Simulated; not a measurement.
# V_Si (−3) in a 72-atom cell of SiO2 (P3_221), part 2 of 2

Wanted: the geometry of V_Si at charge −3 in SiO2 (P3_221), and the states that it brings. We take a cell of 72 host atoms with 1 Si taken out.

Plane-wave PAW DFT, PBEsol; relaxation and single points of a defect supercell at fixed charge in a uniform background.

So far: Starting point; Relaxation, PBEsol.

## Step 2: Relaxation, PBEsol (continued)

Level of this step: plane-wave PAW DFT, PBEsol; relaxation of all atoms of a defect supercell at fixed charge in a uniform background.

Step by step:

```
step  energy less that of the first step (eV)  largest force component (eV/Å)
   1                                   0.0000                          7.4657
   2                                  -3.0407                          5.0344
   3                                  -5.4006                          0.7707
   4                                  -5.6965                          0.5109
   5                                  -5.8697                          0.2033
   6                                  -5.9129                          0.1071
   7                                  -5.9168                          0.0488
   8                                  -5.9176                          0.0118
   9                                  -5.9176                          0.0119
```

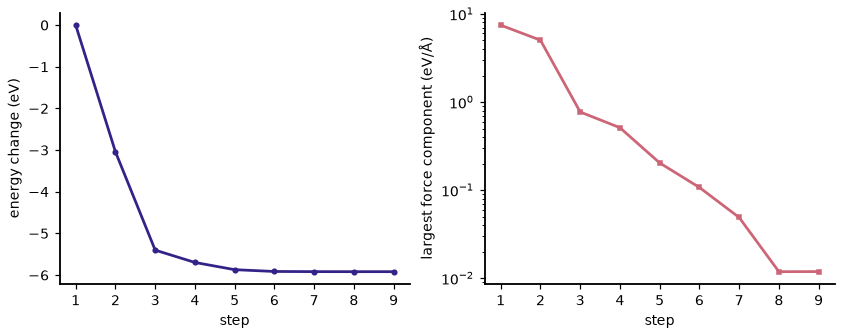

Energy and largest force along the relaxation.

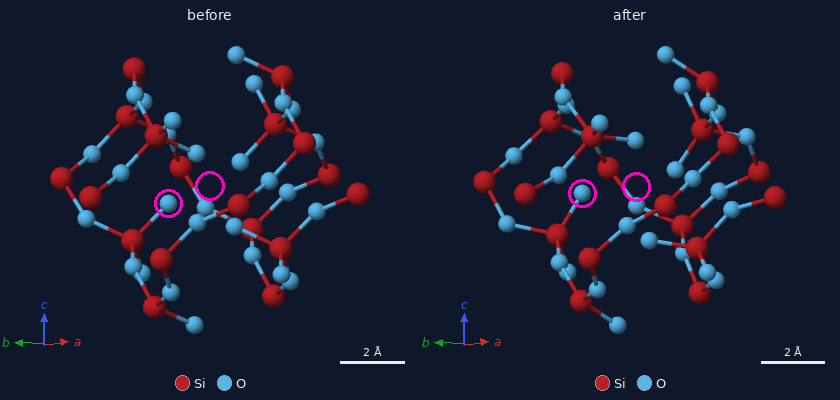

Before and after: the atoms that start within 5 Å of the centre. O5, which moves most, is ringed if it is among them. A ring with no atom in it marks the empty centre.

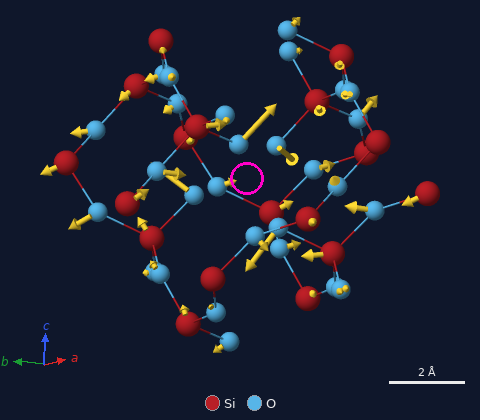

Displacements in the relaxation from the typed sites near the centre, exaggerated, the mean shift taken out; the longest in the cell stands for 0.60 Å. A ring marks the centre wherever it is empty.

The atoms that moved most (Å, from the sites as typed, ahead of the random displacement, the mean shift of all atoms taken out):

```
atom      dx      dy      dz  length
  O5  -0.137   0.512   0.288   0.603
  O7  -0.371   0.123  -0.456   0.600
 O16   0.508   0.139  -0.285   0.599
 O14   0.291  -0.261   0.454   0.599
 O24  -0.137   0.249  -0.197   0.345
 O50   0.283   0.005   0.195   0.343
 O22  -0.258   0.161   0.053   0.308
 O52   0.267  -0.142  -0.053   0.307
```

The largest force component ends at 0.0119 eV/Å, within the tolerance of 0.02 eV/Å. The energy fell by 5.92 eV, counted from the randomly displaced start.

The atoms nearest to the centre after the run:

```csv
atom,distance (Å)
O7,1.929
O14,1.934
O5,2.043
O16,2.044
Si3,2.904
Si10,2.906
Si20,3.093
Si45,3.099
```

## Step 3: Levels and charges at this geometry

The relaxed structure is kept and the sampling changed to a 2×2×2 shifted mesh. This run also reports how far each state near the gap is spread, and the spin density at the nuclei.

The sampling is now a 2×2×2 shifted mesh.

Input file qm3_M1.point/input.yaml:

```yaml
crystal:
  checkpoint: "../qm3_M1.relax.run"
  host: checkpoint
total_charge: -3
basis:
  ecutwfc: 420
  xc_grid: 2
hamiltonian:
  xc: pbesol
kpoints:
  mp_grid: { grid: [2, 2, 2], shift: [0.5, 0.5, 0.5] }
magnetization:
  spin_polarized: true
  initial_magnetization: 1
  spin_locking: { lock_magnetization: hard }
scf:
  occupations: { method: fermi_dirac, width: 0.01 }
  max_iter: 80
output:
  forces: true
  eigenvalues: true
  charged_corrections:
    epsilon: [2.49, 2.49, 2.52]
    static_epsilon: [4.62, 4.62, 4.85]
    defect_position: [0.264813, 0.264813, 0.5]
  eigenstates: { localisation: true }
  populations: true
  efg: {}
  band_densities: [{ bands: [v1, v1] }, { bands: [c1, c1] }]
  write_density: true
  write_potential: true
  volumetric_format: npy
checkpoint:
  read: "../qm3_M1.relax.run"
  write: "../qm3_M1.point.run"
  compress: false
  write_wavefunctions: false
  write_every: 100000
```

Command:

```bash
dft run input.yaml --threads 8 --pin off --max-ram 22609MiB --backend cpu --events-out ev --progress --plain --runs-dir out
```

Numbers of over 12 decimals in the logs are rounded to 6 here.

Output:

```text
[...]
crystal.checkpoint: the structure is that of <dir>, a `relax` run, at its step 9: its result, under pbesol at a charge of -3 e; 71 atoms read, 0 with a starting moment; crystal.structure_sha256 for this input is
[...]
Crystal: 71 atoms, lattice volume = 922.944 Å³
Basis set: ecut = 420 eV, 18049 PW (Γ), exchange–correlation on 144×144×150 points (8 copies of the dense FFT grid, shifted against one another)
Bands: 263, of which v1, the nominal top of the filled ones, is band 192 counted from 1 (191 counted from 0)
Symmetry: 1 space group operations
[...]
k-points: 4 of 8 (time reversal used)
[...]
Starting moments: Σ|m| = 1 μB on 71 of 71 sites; this step starts from the density that it was given
[...]
SCF iter   1: F=—  HF=-41269.922354 eV  |F-HF|=—  |Δ(HF+E_count)|=         —  Δρ=1.50e-3 (↑5.83e-5 ↓1.50e-3)  dr2=1.17e-2  dr2_m=4.83e-3  M=1.000 μB ∫|m|=1.066 μB  β_m=0.30  ethr=3.39e-6  ⟨swp⟩=6.0  Hψ=15982  notcnv=0
[...]
spin=Collinear: Kerker preconditioning applied to the charge; magnetization (m = ρ↑ − ρ↓) channel mixes plain (no charge-response kernel on spin).
SCF iter   2: F=—  HF=-41269.923422 eV  |F-HF|=—  |Δ(HF+E_count)|=   1.07e-3  Δρ=2.39e-3 (↑1.35e-4 ↓2.39e-3)  dr2=6.39e-2  dr2_m=1.16e-2  M=1.000 μB ∫|m|=1.069 μB  β_m=0.18  ethr=3.06e-6  ⟨swp⟩=2.0  Hψ=2729  notcnv=0  recentre
[...]
SCF iter  18: F=-41269.921832 eV  HF=-41269.921832 eV  |F-HF|=3.44e-9  |Δ(HF+E_count)|=   1.19e-9  Δρ=5.70e-7 (↑5.60e-8 ↓5.70e-7)  dr2=4.18e-9  dr2_m=6.71e-10  M=1.000 μB ∫|m|=1.065 μB  ethr=2.61e-11  ⟨swp⟩=7.0  Hψ=8763  notcnv=0
SCF 1 converged in 18 iterations: F = -41269.921832 eV  dr2 = 4.18e-9
[...]
SCF converged after 18 iterations
Stability checked in part: among states of this total moment the steps that led to this state did not find it unstable. No probe was made; neither looks for a lower state of another moment (fixed_total_moment; see scf.lower_state_search)
Magnetization: 1.0000 μB (192.0000 up, 191.0000 down)
Absolute magnetization: 1.0660 μB (∫|ρ↑−ρ↓|, with the PAW one-centre terms)
[...]
Per-site moments (μB) at R_I (Å): [(-6.382884301162066e-5, 0.662507), (-1.3183134789123543e-6, 0.665049), (0.000403742, 0.644625), [... 68 left out ...]
Free energy (F): -41269.921832 eV
[...]
Internal energy: -41269.910618 eV  (E = F + TS)
E sigma→0 (E₀):  -41269.916225 eV
Entropy (-TS):   -0.011214 eV (-0.158 meV/atom)
Fermi energy:    4.128015 (↑ 5.936287, ↓ 4.128015) eV
[...]
--- Forces (eV/Å), atoms counted from 1 ---
  atom   1  Si     0.00967128    -0.00445320    -0.00031242
  atom   2  Si    -0.00145686    -0.00403538    -0.00076349
  atom   3  Si     0.00532042    -0.00260916    -0.02847965
  [... 1 atom left out ...]
  atom   5  O     -0.03361980    -0.00528459    -0.00701990
  [... 1 atom left out ...]
  atom   7  O      0.00633565     0.00687605     0.00351643
  [... 2 atoms left out ...]
  atom  10  Si    -0.00657840    -0.00044284     0.02750613
  [... 3 atoms left out ...]
  atom  14  O      0.00377378     0.01089589    -0.00177141
  [... 1 atom left out ...]
  atom  16  O      0.01715185    -0.03340447     0.00830525
  [... 3 atoms left out ...]
  atom  20  Si    -0.01294109    -0.02070892     0.00825352
  [... 1 atom left out ...]
  atom  22  O      0.00063749    -0.00186430     0.00014729
  [... 22 atoms left out ...]
  atom  45  Si    -0.01627894    -0.02111915    -0.01130261
  [... 6 atoms left out ...]
  atom  52  O     -0.00336003     0.00066360    -0.00127862
  [... 19 atoms left out ...]
  max |Σ_I F_I| component: 6.08e-6 eV/Å
--- PAW observables at the nuclei: V_zz in 10²¹ V/m², potentials from the cell's mean, atoms counted from 1 ---
  [... 4 lines on atoms farther from the defect left out ...]
  atom   3  Si V_zz =    -6.151706   η = 0.1428   by run symmetry: allowed
            electrostatic potential = -1355.682458 V   contact ρ = 12753.638368 e/Å³   contact ρ_s (e/Å³): all electrons -0.077399, valence -0.075285
  [... 2 lines on atoms farther from the defect left out ...]
  atom   5  O  V_zz =    -4.663964   η = 0.3664   by run symmetry: allowed
[...]
atom   7  O  V_zz =    -5.224619   η = 0.1288   by run symmetry: allowed
[...]
atom  10  Si V_zz =    -6.147359   η = 0.1449   by run symmetry: allowed
[...]
atom  14  O  V_zz =    -5.239037   η = 0.1198   by run symmetry: allowed
[...]
atom  16  O  V_zz =    -4.683245   η = 0.3717   by run symmetry: allowed
[...]
atom  20  Si V_zz =    -5.772593   η = 0.1703   by run symmetry: allowed
[...]
atom  22  O  V_zz =    +9.677580   η = 0.1098   by run symmetry: allowed
[...]
atom  45  Si V_zz =    -5.764833   η = 0.1699   by run symmetry: allowed
[...]
atom  52  O  V_zz =    +9.678268   η = 0.1095   by run symmetry: allowed
[...]
F Makov-Payne    = n/a  (the rows are of the electrons' constant alone; dft place-levels tells what screens the charge)
[...]
--- Band table (eV; the first three rows and the last of 8) ---
[...]
[... further k-points left out ...]
--- Löwdin populations: 71 sites ---
  site symbol       q [e]    m [muB]
     0     Si      2.2541    -0.0008
     1     Si      2.2512    -0.0001
     2     Si      2.3353    -0.0028
  [... 1 atom left out ...]
     4      O      6.7338     0.2611
  [... 1 atom left out ...]
     6      O      6.7634     0.2083
  [... 2 atoms left out ...]
     9     Si      2.3352    -0.0028
  [... 3 atoms left out ...]
    13      O      6.7629     0.2095
  [... 1 atom left out ...]
    15      O      6.7333     0.2621
  [... 3 atoms left out ...]
    19     Si      2.3351    -0.0050
  [... 1 atom left out ...]
    21      O      6.7782     0.0004
  [... 22 atoms left out ...]
    44     Si      2.3351    -0.0050
  [... 6 atoms left out ...]
    51      O      6.7782     0.0004
  [... 19 atoms left out ...]
  spilling = 0.013793 (of n_electrons = 383.000000)
--- Band densities, each state counted as filled ---
  window                                       electrons  max residual (eV)  cut levels
  bands: [v1, v1]                    1.000000 + 1.000000             9.7e-9           0
  bands: [c1, c1]                    1.000000 + 1.000000             2.2e-5           0
```

Wall time 2.3 min (8 threads of Arm Neoverse V2, shared host); peak memory 8 GiB; 16 min of CPU time.

Reading the cycles: dr2 is the Hartree energy of the density residual (eV), the measure of convergence; HF is the Harris–Foulkes estimate of the energy, which meets the free energy F at convergence.

Under PBEsol at a 2×2×2 shifted mesh the largest force component on this structure is 0.03 eV/Å.

From eigenstates.tsv, first k-point; energies on the run's zero. The participation number counts the atoms that a state is spread over, of 71; bands count from 0.

| spin | band | energy (eV) | occupation | participation | largest share on | share |
| --- | --- | --- | --- | --- | --- | --- |
| down | 185 | 3.645 | 1.00 | 3.8 | O14 | 0.36 |
| down | 186 | 3.672 | 1.00 | 4.0 | O16 | 0.36 |
| down | 187 | 3.742 | 1.00 | 3.7 | O5 | 0.37 |
| down | 188 | 3.874 | 1.00 | 5.0 | O7 | 0.29 |
| down | 189 | 4.033 | 1.00 | 4.4 | O7 | 0.32 |
| down | 190 | 4.113 | 0.82 | 5.6 | O7 | 0.25 |
| down | 191 | 4.140 | 0.23 | 5.5 | O16 | 0.26 |
| down | 192 | 8.438 | 0.00 | 61.4 | O59 | 0.03 |
| down | 193 | 9.108 | 0.00 | 54.8 | O33 | 0.04 |
| down | 194 | 9.165 | 0.00 | 48.3 | O8 | 0.05 |
| down | 195 | 9.349 | 0.00 | 53.9 | O69 | 0.04 |
| up | 186 | 3.382 | 1.00 | 6.2 | O5 | 0.21 |
| up | 187 | 3.520 | 1.00 | 3.2 | O16 | 0.40 |
| up | 188 | 3.536 | 1.00 | 4.1 | O14 | 0.34 |
| up | 189 | 3.623 | 1.00 | 5.7 | O14 | 0.21 |
| up | 190 | 3.693 | 1.00 | 5.7 | O5 | 0.21 |
| up | 191 | 3.838 | 1.00 | 2.9 | O7 | 0.42 |
| up | 192 | 8.432 | 0.00 | 61.5 | O59 | 0.03 |
| up | 193 | 9.102 | 0.00 | 55.0 | O33 | 0.04 |
| up | 194 | 9.159 | 0.00 | 48.5 | O8 | 0.05 |
| up | 195 | 9.342 | 0.00 | 54.1 | O69 | 0.04 |
| up | 196 | 9.763 | 0.00 | 52.4 | O40 | 0.04 |

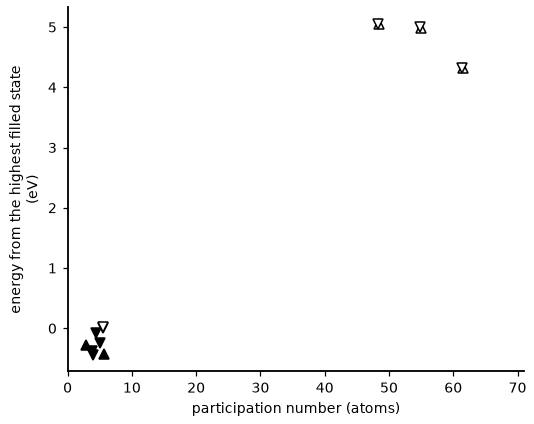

States next to the filling edge at the first k-point: energy against spread. Filled marks are occupied, open marks empty; triangles up and down are the spins.

Valence electrons by atom (Löwdin), nearest atoms first, with the excess over far atoms of the same element, which can also hold differences between inequivalent host sites (the log counts sites from 0):

```csv
atom,distance from the centre (Å),electrons,excess
O7,1.93,6.763,-0.024
O14,1.93,6.763,-0.024
O5,2.04,6.734,-0.053
O16,2.04,6.733,-0.054
Si3,2.90,2.335,0.079
Si10,2.91,2.335,0.079
Si20,3.09,2.335,0.079
Si45,3.10,2.335,0.079
```

The largest moments in the atoms' spheres: O16 0.18, O5 0.18, O14 0.14, O7 0.14, O50 0.01, O24 0.01 μB.

Isotropic hyperfine couplings from the contact spin densities (Fermi contact term with core polarisation, no dipolar part), the largest:

```csv
atom,isotope,distance from the centre (Å),contact spin density (e/Å³),A (MHz)
Si45,29Si,3.10,-0.130,17.1
Si20,29Si,3.09,-0.129,17.0
O14,17O,1.93,0.119,-10.7
O7,17O,1.93,0.118,-10.6
Si10,29Si,2.91,-0.0778,10.2
Si3,29Si,2.90,-0.0774,10.2
O16,17O,2.04,0.0931,-8.4
O5,17O,2.04,0.0928,-8.3
O53,17O,4.25,0.0453,-4.1
O21,17O,4.25,0.0448,-4.0
```

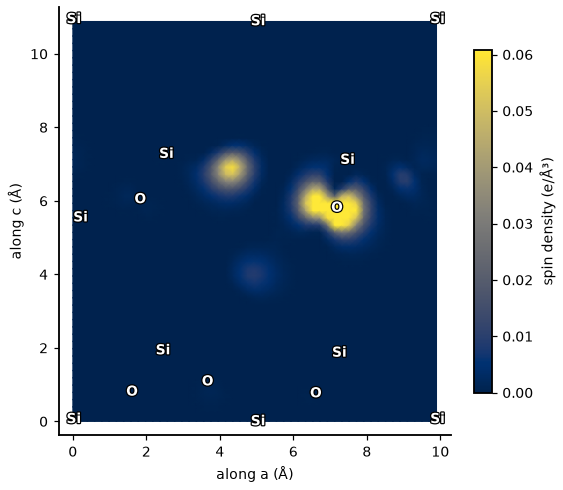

Spin density in the ac plane at fractional y = 0.265, through the centre, with atoms of Si and O within 0.45 Å of it.

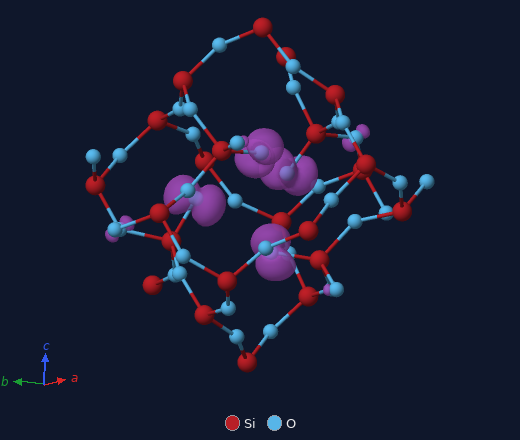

Surface of spin density = 0.027 e/Å³, which holds about 70 % of the integral of its size. Atoms within 5.5 Å of the centre are drawn.

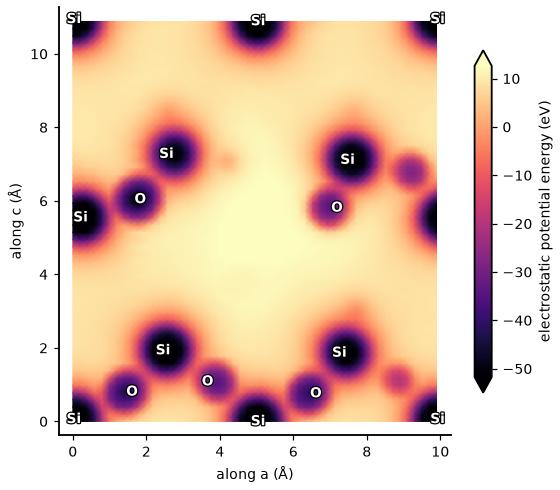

Electrostatic potential energy in the ac plane at fractional y = 0.265, through the centre, with atoms of Si and O within 0.45 Å of it. With pseudopotentials it is smooth inside the atoms' cores, unlike the true potential.

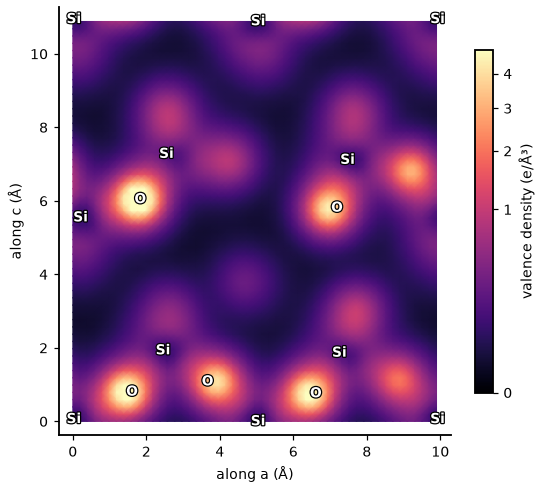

Valence density in the ac plane at fractional y = 0.265, through the centre, with atoms of Si and O within 0.45 Å of it. It is the smooth field of the valence electrons, not physical close to the nuclei. The colour scale is stretched toward low values.

## Step 4: Results

* charge: −3
* total moment: 1.00 μB, locked in the input
* energy gained in the first finished relaxation of this state as set up: 5.92 eV, from the randomly displaced start
* largest displacement from the ideal sites: 0.60 Å
* atoms nearest to the centre: O 1.93, O 1.93, O 2.04, O 2.04, Si 2.90, Si 2.91 Å
* states at the filling edge: filled in part
* largest moment in an atom's sphere: 0.18 μB on O16; 1 other comes within a tenth of that

What this shows: At charge −3 the cell relaxes by 5.92 eV from its start (a figure that depends in part on that start) in its first finished relaxation; after the last one (PBEsol) atoms stand up to 0.60 Å from the ideal sites. The energy fell by 5.918 eV from the randomly displaced start; against the sites as typed, O5 ends farthest off, by 0.60 Å, once the mean shift is taken out. Under PBEsol at a 2×2×2 shifted mesh, some levels at the filling edge are filled in part, under a smearing of 0.01 eV. Keep in mind: PBEsol makes the gap too small and tends to spread out bound carriers.

[Logs are printed without paths, hosts, clocks, repeated set-up lines and the standing remarks that a program may print on its own settings, such as how far it seeks lower states.]

[Hosts, paths, dates, database ids (printed as entryN), source tags and the programs' standing remarks are cut or masked in the printed files.]

[A defect's name tells the site on which it was built; relaxed atoms can leave that site.]

[For some hosts the program warned that the k-mesh of the response run may be too coarse for force constants and the static dielectric constant; such warnings are not shown here.]
